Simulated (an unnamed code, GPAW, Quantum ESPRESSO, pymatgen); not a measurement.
# TiSb2: is the PBEsol cell converged?, part 2 of 2

A determination of TiSb2 (doi:10.1021/ic070284p, 2007; from the Crystallography Open Database) has the symmetry I4/mcm by its coordinates and, in the standard setting, a = 6.6600 Å, c = 5.8180 Å, at 293 K. Of 1 other database entry left by a screen for date, conditions and known doubts (one for each paper, copies merged, outliers from papers on other subjects dropped), 1 agrees within 0.3 % on the edges; its volume differs by -0.4 %. The calculations give a static lattice, without the thermal and zero-point expansion that the measured cell holds, so a cell somewhat smaller than measured can be the better one. Before PBEsol is judged against this, how far do numerical settings move its result?

Plane-wave DFT relaxations.

So far. Step 2 (PBEsol, the base run): PBEsol: volume error -2.5 %. Step 3 (PBEsol, k-mesh 4×4×4): PBEsol, k-mesh 4×4×4: volume error -2.4 %, against -2.5 % for PBEsol; the edges move by 0.10 % at most.

### 4. PBEsol, cutoff 300 eV

Level of this step: DFT, PBEsol, plane waves, PAW files of the set soft_1, scalar-relativistic, no spin, cell and ions relaxed at zero pressure, no thermal or zero-point expansion; PAW set soft_1 (unnamed code).

This run takes the base input with another plane-wave cutoff. Stress converges more slowly with the basis than energy does, so cells feel a low cutoff first.

Contents of input.yaml:

```yaml
crystal:
  lattice:
    - [-3.33, 3.33, 2.909]
    - [3.33, -3.33, 2.909]
    - [3.33, 3.33, -2.909]
  atoms:
    - { symbol: Ti, position: [0.25, 0.25, 0.0] }
    - { symbol: Ti, position: [0.75, 0.75, 0.0] }
    - { symbol: Sb, position: [0.65156, 0.15156, 0.80312] }
    - { symbol: Sb, position: [0.15156, 0.34844, 0.5] }
    - { symbol: Sb, position: [0.34844, 0.84844, 0.19688] }
    - { symbol: Sb, position: [0.84844, 0.65156, 0.5] }
kpoints:
  mp_grid: { grid: [8, 8, 8] }
scf:
  occupations: { method: fermi_dirac, width: 0.05 }
hamiltonian:
  xc: pbesol
  pseudopotentials: { kind: paw, paw: { folder: soft_1 }, xc_functional: pbe }
relax:
  f_tol: 0.01
  max_steps: 60
  cell: { stress_tol: 0.02 }
output:
  forces: true
  stress: true
basis:
  ecutwfc: 300
```

Run with:

```
> dft run input.yaml --threads 4 --pin off --max-ram 10240MiB --backend cpu --events-out ev --progress --plain --runs-dir out
```

Numbers of over 12 decimals in the logs are rounded to 6 here.

What it wrote:

```text
Warning: basis.ecutwfc = 300 eV is below the records' recommended 420 eV, and the density's cutoff is lower with it unless basis.ecutrho_ratio is high enough to keep the records' density cutoff: compare with a run at a higher cutoff
[...]
Crystal: 6 atoms, lattice volume = 129.030 Å³
[...]
- [-3.315867, 3.315867, 2.857358]
    - [3.315867, -3.315867, 2.857358]
    - [3.315867, 3.315867, -2.857358]
  atoms:
    - { symbol: Ti, position: [0.250000, 0.250000, -1.4146891616554532e-19] }
    - { symbol: Ti, position: [0.75, 0.75, -1.4146891616554547e-19] }
    - { symbol: Sb, position: [0.653138, 0.153138, 0.806275] }
    - { symbol: Sb, position: [0.153138, 0.346862, 0.5] }
    - { symbol: Sb, position: [0.346862, 0.846862, 0.193725] }
    - { symbol: Sb, position: [0.846862, 0.653138, 0.5] }
[key lines of the parts left out:]
SCF converged after 8 iterations
Free energy (F): -30583.045509 eV
Fermi energy:    14.188163 eV
P = ⅓ Tr σ = -0.0014 GPa (-0.014 kbar)
```

Run time: 47 s. Hardware: 4 threads of Arm Neoverse V1, shared host; peak memory 0.53 GiB.

Conventional cell: a = 6.6317 Å (-0.42 %), c = 5.7147 Å (-1.78 %); volume 20.944 Å³ an atom.

PBEsol, cutoff 300 eV: volume error -2.6 %, against -2.5 % for PBEsol; the edges move by 0.06 % at most.

### 5. PBEsol, cutoff 600 eV

This run takes the base input with another plane-wave cutoff. Stress converges more slowly with the basis than energy does, so cells feel a low cutoff first.

Changes to input.yaml since step 4:

```diff
@@ -27,2 +27,2 @@
 basis:
-  ecutwfc: 300
+  ecutwfc: 600
```

What it wrote:

```text
[...]
Crystal: 6 atoms, lattice volume = 129.030 Å³
Basis set: ecut = 600 eV, 4263 PW (Γ), exchange–correlation on 90×90×90 points (8 copies of the dense FFT grid, shifted against one another)
Bands: 51, of which v1, the nominal top of the filled ones, is band 42 counted from 1 (41 counted from 0)
Symmetry: 16 space group operations
[...]
k-points: 59 of 512
[...]
cell:  # Å, volume = 125.7606 Å³
    - [-3.317865, 3.317865, 2.856059]
    - [3.317865, -3.317865, 2.856059]
    - [3.317865, 3.317865, -2.856059]
  atoms:
    - { symbol: Ti, position: [0.250000, 0.250000, 0] }
    - { symbol: Ti, position: [0.750000, 0.750000, 0] }
    - { symbol: Sb, position: [0.653054, 0.153054, 0.806108] }
    - { symbol: Sb, position: [0.153054, 0.346946, 0.5] }
    - { symbol: Sb, position: [0.346946, 0.846946, 0.193892] }
    - { symbol: Sb, position: [0.846946, 0.653054, 0.5] }
[key lines of the parts left out:]
SCF converged after 8 iterations
Free energy (F): -30583.288522 eV
Fermi energy:    14.173223 eV
P = ⅓ Tr σ = -0.0105 GPa (-0.105 kbar)
```

The job ended after 55 s (4 threads; peak memory 0.9 GiB; 3.6 min of CPU time).

Conventional cell: a = 6.6357 Å (-0.36 %), c = 5.7121 Å (-1.82 %); volume 20.960 Å³ an atom.

PBEsol, cutoff 600 eV: volume error -2.5 %, against -2.5 % for PBEsol; the edges move by 0.00 % at most.

### 6. PBEsol, k-mesh 10×10×10

This run takes the base input with another k-mesh, to see whether the cell has converged in Brillouin-zone sampling.

Changes to input.yaml since step 5:

```diff
@@ -13,3 +13,3 @@
 kpoints:
-  mp_grid: { grid: [8, 8, 8] }
+  mp_grid: { grid: [10, 10, 10] }
 scf:
@@ -26,3 +26 @@
   stress: true
-basis:
-  ecutwfc: 600
```

What it wrote:

```text
[...]
Crystal: 6 atoms, lattice volume = 129.030 Å³
Basis set: ecut = 420 eV, 2513 PW (Γ), exchange–correlation on 80×80×80 points (8 copies of the dense FFT grid, shifted against one another)
Bands: 51, of which v1, the nominal top of the filled ones, is band 42 counted from 1 (41 counted from 0)
Symmetry: 16 space group operations
[...]
k-points: 102 of 1000
[...]
cell:  # Å, volume = 125.7483 Å³
    - [-3.318177, 3.318177, 2.855243]
    - [3.318177, -3.318177, 2.855243]
    - [3.318177, 3.318177, -2.855243]
  atoms:
    - { symbol: Ti, position: [0.250000, 0.250000, 0] }
    - { symbol: Ti, position: [0.75, 0.75, 0] }
    - { symbol: Sb, position: [0.653026, 0.153026, 0.806053] }
    - { symbol: Sb, position: [0.153026, 0.346974, 0.5] }
    - { symbol: Sb, position: [0.346974, 0.846974, 0.193947] }
    - { symbol: Sb, position: [0.846974, 0.653026, 0.5] }
[key lines of the parts left out:]
SCF converged after 6 iterations
Free energy (F): -30583.283515 eV
Fermi energy:    14.158850 eV
P = ⅓ Tr σ = -0.0064 GPa (-0.064 kbar)
```

It took 61 s on 4 threads; peak memory 0.81 GiB; 3.9 min of CPU time.

Conventional cell: a = 6.6364 Å (-0.36 %), c = 5.7105 Å (-1.85 %); volume 20.958 Å³ an atom.

PBEsol, k-mesh 10×10×10: volume error -2.5 %, against -2.5 % for PBEsol; the edges move by 0.03 % at most.

### 7. All runs together

```tsv
run	Δa (%)	Δc (%)	c/a	ΔV (%)	largest atom shift from the start (Å)	wall time
PBEsol	-0.36	-1.82	0.8608	-2.5	0.014	38 s
PBEsol, k-mesh 4×4×4	-0.36	-1.72	0.8616	-2.4	0.010	8.9 s
PBEsol, cutoff 300 eV	-0.42	-1.78	0.8617	-2.6	0.015	47 s
PBEsol, cutoff 600 eV	-0.36	-1.82	0.8608	-2.5	0.014	55 s
PBEsol, k-mesh 10×10×10	-0.36	-1.85	0.8605	-2.5	0.014	61 s
```

The measured c/a is 0.8736. Shifts are changes of fractional coordinates times the final cell. The unnamed code times are on 4 threads of Arm Neoverse V1, shared host.

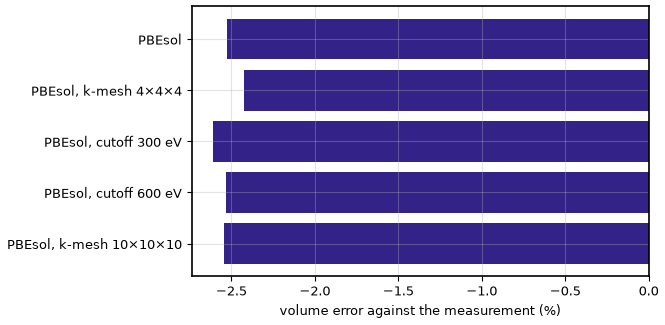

Volume error of each run; bars to the left are cells smaller than measured.

### 8. Summary of results

```yaml
measured_volume: 21.505 Å³ an atom
pbesol_base_settings: 20.961 Å³ an atom (-2.5 %)
range_over_the_runs_of_the_table: -2.6 to -2.4 %
```

**Reading.** Among the runs of the table, settings move the PBEsol volume by 0.1 points at most (PBEsol, k-mesh 4×4×4) and single edges by 0.10 %, against a volume error of -2.5 % in the base run. A denser mesh and a higher cutoff move no edge by more than 0.03 %. Thermal and zero-point motion add to the measured volume, from a few tenths of a percent in stiff or open networks to a few percent in soft salts, soft metals and crystals of the lightest elements. A static lattice lacks it, so the fair target lies below the measured volume, by an amount that wasn't calculated. The other entries differ from the reference by up to 0.4 % in volume. The series held 18 more runs that this account leaves out, of which 6 used unsound settings on purpose and 3 others didn't finish. Their results may lie outside the ranges given here.

[Logs are printed without paths, hosts, clocks, repeated set-up lines and the standing remarks that a program may print on its own settings, such as how far it seeks lower states.]

[Hosts, paths, dates, database ids (printed as entryN), source tags and the programs' standing remarks are cut or masked in the printed files.]

[Quantum ESPRESSO's closing line is left out.]

[This study's Quantum ESPRESSO runs used version 7.5.]
